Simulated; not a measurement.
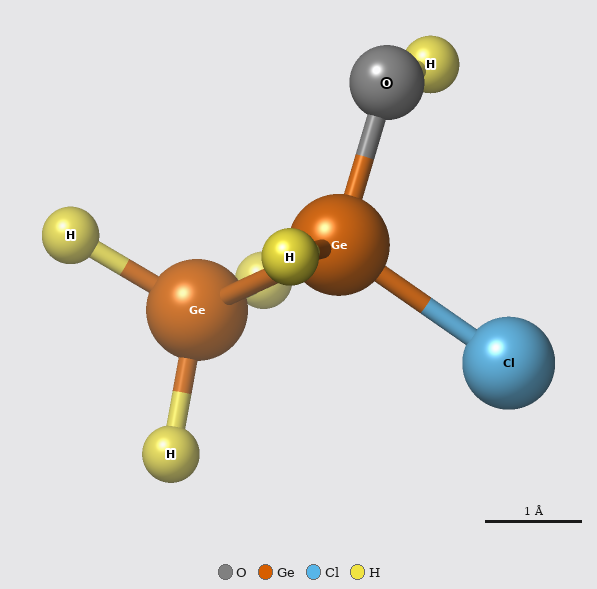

*The structure as given in the input (ball-and-stick view, seen at a tilt). Sticks mark near contacts.*

Ge2H5ClO: molecular dynamics (part 1 of 2)

- system: Ge2H5ClO, SMILES [OH][GeH]([Cl])[GeH3]
- method: RKS revPBE-d3bj/def2-SVP

The geometry comes from this level: PBE0-D4/def2-TZVP.

**Log**
```
Functional definition: revPBE
  name "revPBE"
  cite "Zhang & Yang, Phys. Rev. Lett. 80, 890 (1998) doi:10.1103/PhysRevLett.80.890"
  cite "Perdew, Burke & Ernzerhof, Phys. Rev. Lett. 77, 3865 (1996) doi:10.1103/PhysRevLett.77.3865"
  parameter kappa = 1.245
  parameter beta = 0.06672455060314922
  exchange = pbe_x(kappa = kappa, mu = beta*pi^2/3)
  correlation = pbe_c(beta = beta)
1330 factors; their error is unknown
mean field evaluation 1: about -127651.8544 eV, gradient 6.1e1 eV
mean field evaluation 2: about -127588.6377 eV, gradient 1.7e2 eV
mean field evaluation 4: about -127657.6421 eV, gradient 1.3e1 eV
mean field evaluation 8: about -127657.9883 eV, gradient 2.2e-1 eV
mean field evaluation 16: about -127657.9047 eV, gradient 1.1e-4 eV
mean field -127657.90472498 eV, -4691.3414690075 hartree, gradient 2.8e-5 eV, S^2 0.000000; 0 other end points of the search recorded, 0 dependent functions left out
the calculation of the forces begins
reference -127657.90477101 eV, -4691.3414706991 hartree; 47, 47 occupied and 74, 74 virtual orbitals, 1330 factors
md step     0: t =     0.00 fs  T =   700.0 K  F+E_penalty+E_count = -127658.37962307 eV  E_kin = 0.633374 eV  conserved = -127657.74624907 eV  (27 SCF iters)
these checks for a lower state are left out or cut short: starts, cluster_reference, orbital_swaps, neighbouring_geometries, increment
1330 factors; their error is unknown
mean field -127657.88900186 eV, -4691.3408911934 hartree, gradient 5.0e-5 eV, S^2 0.000000; 0 other end points of the search recorded, 0 dependent functions left out
the calculation of the forces begins
reference -127657.88904807 eV, -4691.3408928916 hartree; 47, 47 occupied and 74, 74 virtual orbitals, 1330 factors
md step     1: t =     1.00 fs  T =   683.5 K  F+E_penalty+E_count = -127658.36286269 eV  E_kin = 0.618421 eV  conserved = -127657.74444200 eV  (26 SCF iters, 3 dispersion substeps)
[... from here on the SCF iterations and repeated set-up lines of each step are left out, up to the last step ...]
md step     2: t =     2.00 fs  T =   605.3 K  F+E_penalty+E_count = -127658.28734983 eV  E_kin = 0.547678 eV  conserved = -127657.73967647 eV  (26 SCF iters, 3 dispersion substeps)
md step     3: t =     3.00 fs  T =   535.7 K  F+E_penalty+E_count = -127658.22233437 eV  E_kin = 0.484691 eV  conserved = -127657.73766563 eV  (26 SCF iters, 3 dispersion substeps)
md step     4: t =     4.00 fs  T =   507.9 K  F+E_penalty+E_count = -127658.19909101 eV  E_kin = 0.459546 eV  conserved = -127657.73960491 eV  (26 SCF iters, 3 dispersion substeps)
md step     5: t =     5.00 fs  T =   492.8 K  F+E_penalty+E_count = -127658.18887712 eV  E_kin = 0.445913 eV  conserved = -127657.74308381 eV  (26 SCF iters, 3 dispersion substeps)
md step     6: t =     6.00 fs  T =   447.4 K  F+E_penalty+E_count = -127658.14601060 eV  E_kin = 0.404785 eV  conserved = -127657.74142783 eV  (26 SCF iters, 3 dispersion substeps)
md step     7: t =     7.00 fs  T =   403.6 K  F+E_penalty+E_count = -127658.10081647 eV  E_kin = 0.365161 eV  conserved = -127657.73596011 eV  (25 SCF iters, 3 dispersion substeps)
md step     8: t =     8.00 fs  T =   423.4 K  F+E_penalty+E_count = -127658.12299355 eV  E_kin = 0.383136 eV  conserved = -127657.74029343 eV  (25 SCF iters, 3 dispersion substeps)
md step     9: t =     9.00 fs  T =   454.2 K  F+E_penalty+E_count = -127658.15581769 eV  E_kin = 0.410926 eV  conserved = -127657.74549814 eV  (25 SCF iters, 3 dispersion substeps)
md step    10: t =    10.00 fs  T =   421.0 K  F+E_penalty+E_count = -127658.12314004 eV  E_kin = 0.380959 eV  conserved = -127657.74298526 eV  (25 SCF iters, 3 dispersion substeps)
md step    11: t =    11.00 fs  T =   350.9 K  F+E_penalty+E_count = -127658.05512754 eV  E_kin = 0.317501 eV  conserved = -127657.73863389 eV  (25 SCF iters, 3 dispersion substeps)
md step    12: t =    12.00 fs  T =   311.1 K  F+E_penalty+E_count = -127658.01723435 eV  E_kin = 0.281470 eV  conserved = -127657.73697523 eV  (25 SCF iters, 3 dispersion substeps)
md step    13: t =    13.00 fs  T =   328.1 K  F+E_penalty+E_count = -127658.03481177 eV  E_kin = 0.296854 eV  conserved = -127657.73939874 eV  (25 SCF iters, 3 dispersion substeps)
md step    14: t =    14.00 fs  T =   364.6 K  F+E_penalty+E_count = -127658.07145604 eV  E_kin = 0.329860 eV  conserved = -127657.74331874 eV  (25 SCF iters, 3 dispersion substeps)
md step    15: t =    15.00 fs  T =   371.5 K  F+E_penalty+E_count = -127658.07566236 eV  E_kin = 0.336170 eV  conserved = -127657.74154660 eV  (25 SCF iters, 3 dispersion substeps)
md step    16: t =    16.00 fs  T =   376.3 K  F+E_penalty+E_count = -127658.07564427 eV  E_kin = 0.340443 eV  conserved = -127657.73762619 eV  (25 SCF iters, 3 dispersion substeps)
md step    17: t =    17.00 fs  T =   417.9 K  F+E_penalty+E_count = -127658.11792071 eV  E_kin = 0.378086 eV  conserved = -127657.74268568 eV  (26 SCF iters, 3 dispersion substeps)
md step    18: t =    18.00 fs  T =   435.6 K  F+E_penalty+E_count = -127658.13603339 eV  E_kin = 0.394135 eV  conserved = -127657.74523934 eV  (26 SCF iters, 3 dispersion substeps)
md step    19: t =    19.00 fs  T =   388.0 K  F+E_penalty+E_count = -127658.08832352 eV  E_kin = 0.351057 eV  conserved = -127657.74110936 eV  (26 SCF iters, 3 dispersion substeps)
md step    20: t =    20.00 fs  T =   327.1 K  F+E_penalty+E_count = -127658.02895413 eV  E_kin = 0.295990 eV  conserved = -127657.73727321 eV  (26 SCF iters, 3 dispersion substeps)
md step    21: t =    21.00 fs  T =   313.0 K  F+E_penalty+E_count = -127658.01562227 eV  E_kin = 0.283201 eV  conserved = -127657.73717917 eV  (28 SCF iters, 3 dispersion substeps)
md step    22: t =    22.00 fs  T =   347.5 K  F+E_penalty+E_count = -127658.04988026 eV  E_kin = 0.314435 eV  conserved = -127657.74069997 eV  (26 SCF iters, 3 dispersion substeps)
md step    23: t =    23.00 fs  T =   377.1 K  F+E_penalty+E_count = -127658.07942181 eV  E_kin = 0.341225 eV  conserved = -127657.74403023 eV  (26 SCF iters, 3 dispersion substeps)
md step    24: t =    24.00 fs  T =   362.4 K  F+E_penalty+E_count = -127658.06217670 eV  E_kin = 0.327868 eV  conserved = -127657.74076569 eV  (26 SCF iters, 3 dispersion substeps)
md step    25: t =    25.00 fs  T =   349.9 K  F+E_penalty+E_count = -127658.04688783 eV  E_kin = 0.316573 eV  conserved = -127657.73740483 eV  (26 SCF iters, 3 dispersion substeps)
md step    26: t =    26.00 fs  T =   375.7 K  F+E_penalty+E_count = -127658.07524337 eV  E_kin = 0.339924 eV  conserved = -127657.74308824 eV  (26 SCF iters, 3 dispersion substeps)
md step    27: t =    27.00 fs  T =   374.3 K  F+E_penalty+E_count = -127658.07466818 eV  E_kin = 0.338671 eV  conserved = -127657.74450172 eV  (26 SCF iters, 3 dispersion substeps)
md step    28: t =    28.00 fs  T =   320.6 K  F+E_penalty+E_count = -127658.02033982 eV  E_kin = 0.290043 eV  conserved = -127657.73951329 eV  (26 SCF iters, 3 dispersion substeps)
md step    29: t =    29.00 fs  T =   281.2 K  F+E_penalty+E_count = -127657.98047256 eV  E_kin = 0.254427 eV  conserved = -127657.73591022 eV  (26 SCF iters, 3 dispersion substeps)
md step    30: t =    30.00 fs  T =   312.2 K  F+E_penalty+E_count = -127658.00913829 eV  E_kin = 0.282456 eV  conserved = -127657.73722031 eV  (26 SCF iters, 3 dispersion substeps)
md step    31: t =    31.00 fs  T =   392.8 K  F+E_penalty+E_count = -127658.08635936 eV  E_kin = 0.355404 eV  conserved = -127657.74233091 eV  (26 SCF iters, 3 dispersion substeps)
md step    32: t =    32.00 fs  T =   445.6 K  F+E_penalty+E_count = -127658.13641638 eV  E_kin = 0.403207 eV  conserved = -127657.74561586 eV  (26 SCF iters, 3 dispersion substeps)
md step    33: t =    33.00 fs  T =   431.6 K  F+E_penalty+E_count = -127658.11770211 eV  E_kin = 0.390511 eV  conserved = -127657.74070985 eV  (26 SCF iters, 3 dispersion substeps)
md step    34: t =    34.00 fs  T =   416.7 K  F+E_penalty+E_count = -127658.09952759 eV  E_kin = 0.377049 eV  conserved = -127657.73710475 eV  (26 SCF iters, 3 dispersion substeps)
md step    35: t =    35.00 fs  T =   444.1 K  F+E_penalty+E_count = -127658.12839208 eV  E_kin = 0.401821 eV  conserved = -127657.74235636 eV  (26 SCF iters, 3 dispersion substeps)
md step    36: t =    36.00 fs  T =   454.0 K  F+E_penalty+E_count = -127658.13682934 eV  E_kin = 0.410798 eV  conserved = -127657.74305978 eV  (26 SCF iters, 3 dispersion substeps)
md step    37: t =    37.00 fs  T =   427.6 K  F+E_penalty+E_count = -127658.10768453 eV  E_kin = 0.386863 eV  conserved = -127657.73910202 eV  (26 SCF iters, 3 dispersion substeps)
md step    38: t =    38.00 fs  T =   417.1 K  F+E_penalty+E_count = -127658.09482332 eV  E_kin = 0.377435 eV  conserved = -127657.73690191 eV  (26 SCF iters, 3 dispersion substeps)
md step    39: t =    39.00 fs  T =   457.6 K  F+E_penalty+E_count = -127658.13182647 eV  E_kin = 0.414016 eV  conserved = -127657.73863742 eV  (26 SCF iters, 3 dispersion substeps)
md step    40: t =    40.00 fs  T =   520.5 K  F+E_penalty+E_count = -127658.19199890 eV  E_kin = 0.470989 eV  conserved = -127657.74334063 eV  (25 SCF iters, 3 dispersion substeps)
md step    41: t =    41.00 fs  T =   536.2 K  F+E_penalty+E_count = -127658.20689365 eV  E_kin = 0.485152 eV  conserved = -127657.74572706 eV  (25 SCF iters, 3 dispersion substeps)
md step    42: t =    42.00 fs  T =   482.1 K  F+E_penalty+E_count = -127658.15075654 eV  E_kin = 0.436247 eV  conserved = -127657.74011861 eV  (25 SCF iters, 3 dispersion substeps)
md step    43: t =    43.00 fs  T =   434.8 K  F+E_penalty+E_count = -127658.10369000 eV  E_kin = 0.393412 eV  conserved = -127657.73737952 eV  (29 SCF iters, 3 dispersion substeps)
md step    44: t =    44.00 fs  T =   430.8 K  F+E_penalty+E_count = -127658.10355064 eV  E_kin = 0.389776 eV  conserved = -127657.74231903 eV  (25 SCF iters, 3 dispersion substeps)
md step    45: t =    45.00 fs  T =   414.4 K  F+E_penalty+E_count = -127658.08697200 eV  E_kin = 0.374986 eV  conserved = -127657.74197363 eV  (25 SCF iters, 3 dispersion substeps)
md step    46: t =    46.00 fs  T =   379.0 K  F+E_penalty+E_count = -127658.05016915 eV  E_kin = 0.342893 eV  conserved = -127657.73865349 eV  (25 SCF iters, 3 dispersion substeps)
md step    47: t =    47.00 fs  T =   367.5 K  F+E_penalty+E_count = -127658.03774720 eV  E_kin = 0.332494 eV  conserved = -127657.73797410 eV  (26 SCF iters, 3 dispersion substeps)
md step    48: t =    48.00 fs  T =   390.7 K  F+E_penalty+E_count = -127658.05991377 eV  E_kin = 0.353525 eV  conserved = -127657.74051164 eV  (25 SCF iters, 3 dispersion substeps)
md step    49: t =    49.00 fs  T =   406.5 K  F+E_penalty+E_count = -127658.07655362 eV  E_kin = 0.367787 eV  conserved = -127657.74440162 eV  (25 SCF iters, 3 dispersion substeps)
these checks for a lower state are left out or cut short: starts, cluster_reference, orbital_swaps, neighbouring_geometries, increment
1330 factors; their error is unknown
mean field -127657.56829631 eV, -4691.3291054818 hartree, gradient 6.6e-5 eV, S^2 0.000000; 0 other end points of the search recorded, 0 dependent functions left out
the calculation of the forces begins
reference -127657.56834216 eV, -4691.3291071669 hartree; 47, 47 occupied and 74, 74 virtual orbitals, 1330 factors
1330 factors; their error is unknown
mean field evaluation 320: about -127657.5683 eV, gradient 3.8e-2 eV
mean field -127657.56829631 eV, -4691.3291054818 hartree, gradient 6.6e-5 eV, S^2 0.000000; 1 other end points of the search recorded, 0 dependent functions left out
the calculation of the forces begins
reference -127657.56834216 eV, -4691.3291071669 hartree; 47, 47 occupied and 74, 74 virtual orbitals, 1330 factors
md step    50: t =    50.00 fs  T =   358.2 K  F+E_penalty+E_count = -127658.03113163 eV  E_kin = 0.324063 eV  conserved = -127657.74418822 eV  (28 SCF iters, 3 dispersion substeps)
```

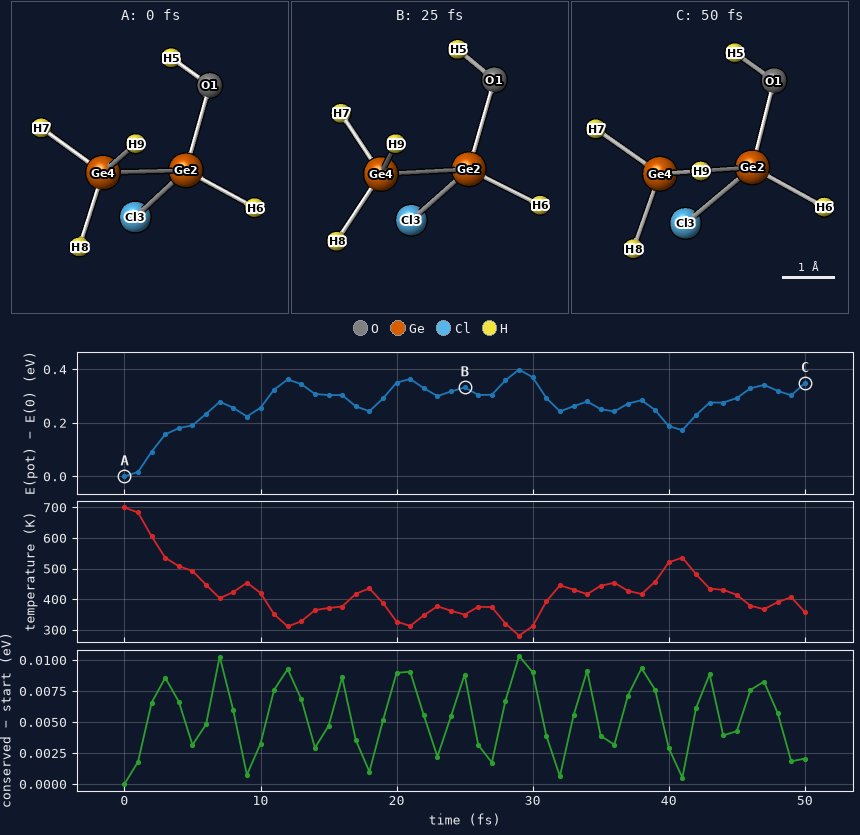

*Frames of the molecular dynamics (ball-and-stick, seen at a tilt) above the curves, on which the letters mark them.*

The trajectory kept here has 51 frames over 50 fs. The temperature starts at 700 K, ranges from 281 to 700 K and averages 409 K over the second half. The potential energy ends 0.348 eV above its first value. The conserved quantity stays within 0.01 eV. After an unweighted best fit of the last frame on the first, the root-mean-square displacement is 0.27 Å, and Cl3 has moved furthest (0.46 Å).

```
Total energy: -127658.03117749 eV, -4691.3461160512 hartree
Atom 0 at    -0.130455     2.088255    -0.898978 Å, force     0.529732     0.708705     0.314217 eV/Å
Atom 1 at     0.695083     0.879987     0.123800 Å, force     0.705735    -1.270769     0.050117 eV/Å
Atom 2 at     2.435774    -0.243861    -0.914428 Å, force    -0.635786     0.685230     0.273762 eV/Å
Atom 3 at    -0.725829    -1.234680     0.453258 Å, force     1.426960     0.500287     0.657006 eV/Å
Atom 4 at    -0.733299     1.612639    -1.470368 Å, force    -0.624993    -0.345650    -0.720583 eV/Å
Atom 5 at     1.396576     1.748623     1.265387 Å, force    -0.402183    -0.442873    -0.395529 eV/Å
Atom 6 at    -1.442322    -1.913156    -0.704739 Å, force    -0.315600     0.180212    -0.485098 eV/Å
Atom 7 at     0.407374    -2.230265     0.874977 Å, force    -0.231515     0.103935     0.075168 eV/Å
Atom 8 at    -1.607838    -0.905479     1.658949 Å, force    -0.452352    -0.119077     0.230940 eV/Å
Dipole moment:    -0.583061    -0.096793     0.156994 e Å
```

**Trajectory as extended XYZ (Å, eV, eV/Å), 22 of the 51 frames kept, from step=0 to step=50**
```
9
Properties=species:S:1:pos:R:3:forces:R:3 step=0 time_fs=0.0 energy=-127658.37962 temperature=700.0
O    -0.0536    1.9748   -0.9032   -0.1531   0.8697   0.2727
Ge    0.7045    0.7344    0.1117   -0.0662  -0.3022   0.3790
Cl    2.4390   -0.0231   -0.9482    0.4965  -0.2547  -0.2881
Ge   -0.7500   -1.1736    0.4881    0.0776   0.0916   0.0082
H    -0.3123    1.6446   -1.7674   -0.1989  -0.2984  -0.6396
H     1.2153    1.5078    1.3333    0.0451   0.1554   0.2281
H    -1.1968   -1.7101   -0.8790   -0.0842  -0.1042  -0.2341
H     0.0222   -2.2597    1.2474    0.1179  -0.2144   0.1335
H    -1.9796   -0.7413    1.3002   -0.2347   0.0573   0.1403
9
Properties=species:S:1:pos:R:3:forces:R:3 step=2 time_fs=2.0 energy=-127658.28735 temperature=605.3
O    -0.0492    1.9752   -0.8902   -1.1466   0.3028  -2.3752
Ge    0.7061    0.7420    0.1048    0.3820  -0.2166   1.5590
Cl    2.4329   -0.0292   -0.9415    0.5834  -0.3028  -0.3762
Ge   -0.7500   -1.1771    0.4906    0.5413  -0.3813   0.2055
H    -0.3509    1.6186   -1.7981    0.5681   0.6097   1.7069
H     1.2567    1.5523    1.3643   -0.2901  -0.3158  -0.4886
H    -1.1457   -1.6847   -0.8947   -0.1934  -0.0976  -0.4223
H     0.0303   -2.3659    1.1715   -0.2131   0.3759  -0.0228
H    -2.0072   -0.7710    1.2673   -0.2316   0.0257   0.2137
9
Properties=species:S:1:pos:R:3:forces:R:3 step=5 time_fs=5.0 energy=-127658.18888 temperature=492.8
O    -0.0476    1.9777   -0.8807   -0.8618   1.0273  -1.2142
Ge    0.7088    0.7531    0.0961    0.6893  -0.2700   2.4970
Cl    2.4249   -0.0389   -0.9323    0.6694  -0.3536  -0.4819
Ge   -0.7495   -1.1827    0.4945    0.5552  -0.8864  -0.0925
H    -0.3717    1.6196   -1.7341    0.0488   0.1287   0.1903
H     1.2962    1.5943    1.3729   -0.4924  -0.5869  -0.8513
H    -1.0828   -1.6519   -0.9462   -0.2035   0.0875  -0.1440
H     0.0250   -2.4934    1.0561   -0.4585   0.9384  -0.0104
H    -2.0627   -0.8148    1.2323    0.0534  -0.0850   0.1069
9
Properties=species:S:1:pos:R:3:forces:R:3 step=7 time_fs=7.0 energy=-127658.10082 temperature=403.6
O    -0.0493    1.9821   -0.8786    0.1331   2.0532   1.1870
Ge    0.7110    0.7603    0.0919    0.6025  -0.4675   2.5341
Cl    2.4205   -0.0458   -0.9268    0.7066  -0.3793  -0.5357
Ge   -0.7487   -1.1869    0.4971    0.2812  -0.8755  -0.5628
H    -0.3799    1.6297   -1.6717   -1.0266  -0.8889  -2.3503
H     1.3001    1.5956    1.3397   -0.4015  -0.4601  -0.6202
H    -1.0506   -1.6270   -0.9893   -0.1829   0.2266   0.1987
H     0.0008   -2.5366    0.9785   -0.3870   0.9262   0.1452
H    -2.0989   -0.8474    1.2148    0.2747  -0.1347   0.0040
```

Cost: the run behind this (9 atoms in its input) took 62 s of wall time on 4 threads of Arm Neoverse V2. Launch command: `dft run in.yaml --threads 4 --pin off --events-out ev --progress --plain --max-ram 10444MiB`. The host was shared with other jobs. The program was a development build.
